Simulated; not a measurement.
# Neighbours in WCl₆, shell by shell

WCl₆ in the trigonal space group R3̄, a = 6.234 Å and c = 16.953 Å. Cell and atoms were relaxed with PBEsol.

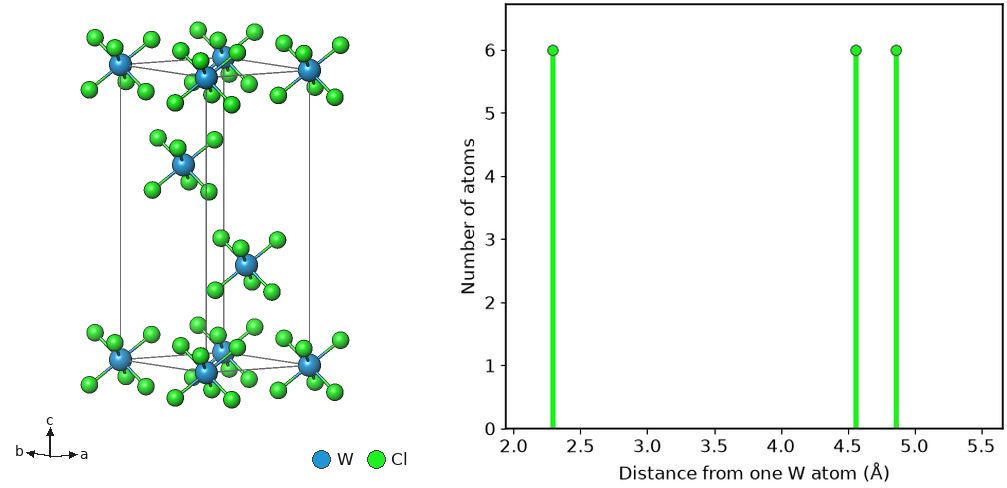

Counting outward from one W, the atoms come in shells: 6 Cl at 2.29 Å, 6 Cl at 4.56 Å and 6 Cl at 4.86 Å. These are the distances at which a pair distribution function of the crystal peaks.

| distance (Å) | element | atoms |
| --- | --- | --- |
| 2.288 | Cl | 6 |
| 4.561 | Cl | 6 |
| 4.863 | Cl | 6 |

The run says nothing on whether this crystal structure is the stable one.

Measured cost: 32 s on 1 thread of Arm Neoverse V1, shared host (cell relaxation, PBEsol, WCl6, 7 atoms, k-mesh 5×5×5, cutoff 420 eV).
